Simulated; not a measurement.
# Optical spectrum of RaF2, level by level, part 2 of 2

Settings are changed, step by step, from a base run on RaF2. The cell comes from an older database entry, whose edges can differ from later determinations, mostly by under a per cent.

DFT, PBE, plane-wave PAW, default files, scalar-relativistic, independent-particle optical response without local fields.

So far. Step 4 (Functional RPBE): ε∞ goes from 2.60 to 2.56, the least direct gap goes from 6.23 to 6.51 eV, the onset goes from 6.23 to 6.51 eV and the main peak goes from 16.5 to 16.7 eV, at about the same cost. Step 5 (Functional PBEsol): ε∞ goes from 2.60 to 2.64, the least direct gap goes from 6.23 to 6.11 eV, the onset goes from 6.23 to 6.11 eV and the main peak goes from 16.5 to 16.4 eV, at about the same cost.

The database entry behind the starting cell is an old determination (1936), so it need not match the best structure at ambient conditions.

## (6) Bands of the ground state alone (continued)

The runs together. Table of Im ε by photon energy; read off at these points:

```tsv
photon energy (eV)	base run	bands of the ground state alone
4.0	0	0
6.0	0.00136	0.00140
8.0	1.02	1.02
10.0	4.00	3.99
12.0	0.690	-
13.3	3.36	-
14.0	2.91	-
14.3	3.55	-
16.0	3.15	-
16.5	3.99	-
17.2	3.18	-
18.0	0.635	-
20.0	1.51	-
22.0	0.671	-
24.0	0.723	-
26.0	0.311	-
28.0	0.258	-
30.0	0.307	-
32.0	0.298	-
34.0	0.260	-
36.0	0.206	-
38.0	0.122	-
40.0	0.112	-
```

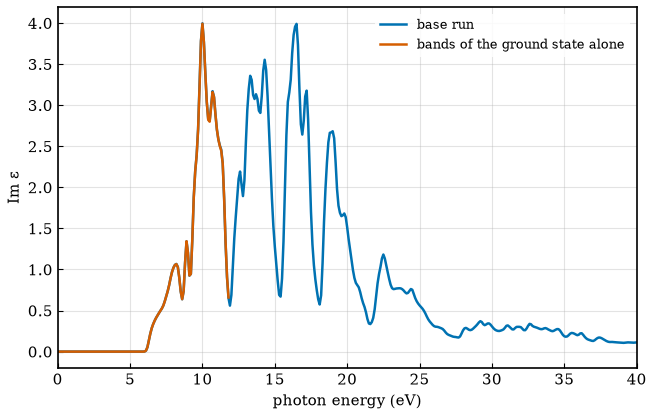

Im ε against photon energy.

ε∞ goes from 2.60 to 2.17, the least direct gap stays at 6.23 eV and the onset stays at 6.23 eV, in 44 % of the base run's time. This run lacks the estimate for the higher bands; the summed bands alone gave 2.58 in the other.

## (7) One more variant

In this try the input is made faulty on purpose, to show what that does.

input.yaml

```yaml
crystal:
  lattice:
    - [0.0, 3.184, 3.184]
    - [3.184, 0.0, 3.184]
    - [3.184, 3.184, 0.0]
  atoms:
    - { symbol: Ra, position: [0.0, 0.0, 0.0] }
    - { symbol: F, position: [0.75, 0.75, 0.75] }
    - { symbol: F, position: [0.25, 0.25, 0.25] }
kpoints:
  mp_grid: { grid: [6, 6, 6] }
scf:
  occupations: { method: fixed }
  n_extra_bands: 1
  max_iter: 60
hamiltonian:
  xc: pbe
  pseudopotentials: { kind: paw }
output:
  optics:
    e_range: [0, 40]
    de: 0.05
    sigma: 0.15
    nscf_kmesh: { grid: [8, 8, 8] }
    bands: scf
```

Started as:

```console
$ dft run input.yaml --threads 2 --pin off --max-ram 5120MiB --backend cpu --events-out ev --progress --plain --runs-dir out
```

Numbers of over 12 decimals in the logs are rounded to 6 here.

The program printed:

```text
[...]
Crystal: 3 atoms, lattice volume = 64.558 Å³
Basis set: ecut = 540 eV, 1837 PW (Γ)
Bands: 18, of which v1, the nominal top of the filled ones, is band 17 counted from 1 (16 counted from 0)
Symmetry: 48 space group operations
[...]
k-points: 16 of 216
[...]
SCF iter   1: F=—  HF=-16988.390132 eV  |F-HF|=—  |Δ(HF+E_count)|=         —  Δρ=2.17e-1  dr2=2.90e1  ethr=3.10e-3  ⟨swp⟩=5.3  Hψ=1242  notcnv=0
[...]
SCF iter  11: F=-16980.713627 eV  HF=-16980.713627 eV  |F-HF|=0.00e0  |Δ(HF+E_count)|=  3.64e-11  Δρ=2.89e-8  dr2=1.97e-13  ethr=1.00e-12  ⟨swp⟩=3.5  Hψ=939  notcnv=0
SCF 1 converged in 11 iterations: F = -16980.713627 eV  dr2 = 1.97e-13
[...]
NSCF: frozen V_eff on 29 k-points
SCF converged after 11 iterations
Free energy (F): -16980.713627 eV
[...]
Internal energy: -16980.713627 eV  (E = F + TS)
E sigma→0 (E₀):  -16980.713627 eV
Fermi energy:    4.758310 eV
[...]
--- Band table (eV; the first three rows and the last of 16) ---
  k-point 0: bands = [... 13 lower, 3.3370, 4.6166, 4.6166, 4.6166, 10.8511]
  k-point 1: bands = [... 13 lower, 3.6223, 4.4261, 4.6094, 4.6094, 11.5184]
  k-point 2: bands = [... 13 lower, 4.0737, 4.2494, 4.6256, 4.6256, 12.8261]
  k-point 15: bands = [... 13 lower, 4.4115, 4.4416, 4.5018, 4.5694, 12.2295]
```

Wall time 14 s (2 threads of Arm Neoverse V2, shared host); peak memory 0.58 GiB.

The run finished. A setting was moved off its sound value on purpose, so it serves as a test and not as the result.

The fault put into the input: too few empty bands for the window (output.optics.bands = "scf" and scf.n_extra_bands = 1).

The cure is to go back to the base run's input.

ε∞ goes from 2.60 to 1.26 and the least direct gap stays at 6.23 eV, in 40 % of the base run's time. This run lacks the estimate for the higher bands; the summed bands alone gave 2.58 in the other.

The runs together. Table of Im ε by photon energy; read off at these points:

```tsv
photon energy (eV)	sound run	this run
5.00	0	0
7.50	0.675	-
10.00	4.00	-
12.50	2.10	-
13.30	3.36	-
14.30	3.55	-
15.00	1.28	-
16.50	3.99	-
17.20	3.18	-
17.50	1.70	-
20.00	1.51	-
22.50	1.18	-
25.00	0.563	-
27.50	0.178	-
30.00	0.307	-
32.50	0.314	-
35.00	0.187	-
37.50	0.169	-
40.00	0.112	-
```

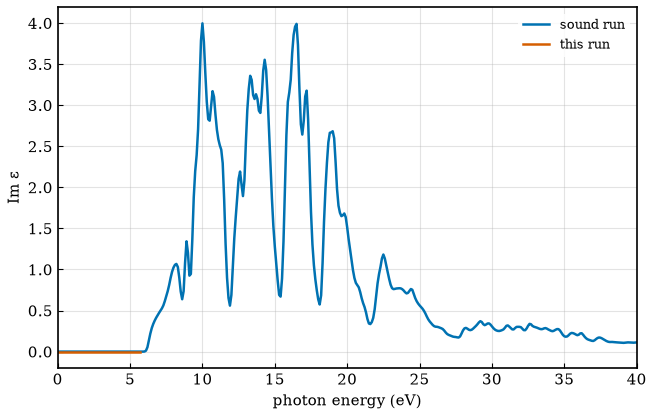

Im ε, plotted against photon energy.

## (8) Cost and result

Missteps, static runs and runs along another axis are left out of this table.

Times are for 2 threads of Arm Neoverse V2, shared host. Results by setting:

```tsv
no.	run	electronic dielectric constant ε∞, mean over x, y and z (by symmetry where fewer were run)	absorption onset, first axis (α over 10⁴ cm⁻¹, or the direct gap if that lies higher) (eV)	time	memory (GiB)
1	spectrum	2.602	6.234	36 s	0.89
2	line width, 0.5 eV	2.603	6.234	23 s	0.78
3	functional RPBE	2.556	6.506	36 s	0.9
4	functional PBEsol	2.636	6.114	36 s	0.9
5	bands of the ground state alone	2.168	6.234	15 s	0.68
```

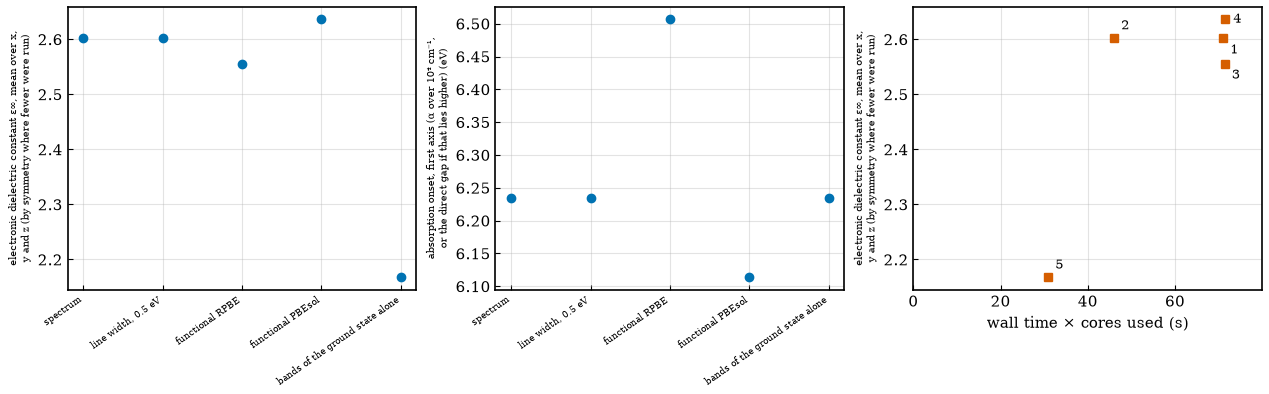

The series as plots; the last panel sets the first result against cost, with the runs numbered as in the table.

## (9) Summary of results

```json
{"electronic dielectric constant ε∞, mean over x, y and z (by symmetry where fewer were run) (independent particles)": "2.60", "absorption onset, first axis (α over 10⁴ cm⁻¹, or the direct gap if that lies higher)": "6.23 eV", "main peak of Im epsilon, first axis": "16.5 eV", "centre of weight of the strongest loss peak in the window, first axis": "21.3 eV"}
```

What this shows: ε∞, missteps apart, moves most in “bands of the ground state alone, against the summed bands alone” (-16 %), “functional RPBE” (-2 %) and “functional PBEsol” (+1 %). It changes by under 1 % in “line width, 0.5 eV”. Absorption passes 10⁴ cm⁻¹ from the direct gap on, 6.23 eV, in the ultraviolet, so the visible is passed. Across the runs of step 8 the electronic dielectric constant ε∞, mean over x, y and z (by symmetry where fewer were run) runs from 2.17 (bands of the ground state alone) to 2.64 (functional PBEsol), while the wall time spans a factor of 2.3. Excitons and phonon-assisted transitions are missing, and so are local fields; PBE gaps are as a rule too small, which pulls the onset down and ε∞ up. In the base run ε includes the program's bounded estimate of what the bands above those summed add. Spin-orbit coupling is left out although heavy atoms are present.

[Logs are printed without paths, hosts, clocks, repeated set-up lines and the standing remarks that a program may print on its own settings, such as how far it seeks lower states.]

[Hosts, paths, dates, database ids (printed as entryN), source tags and the programs' standing remarks are cut or masked in the printed files.]
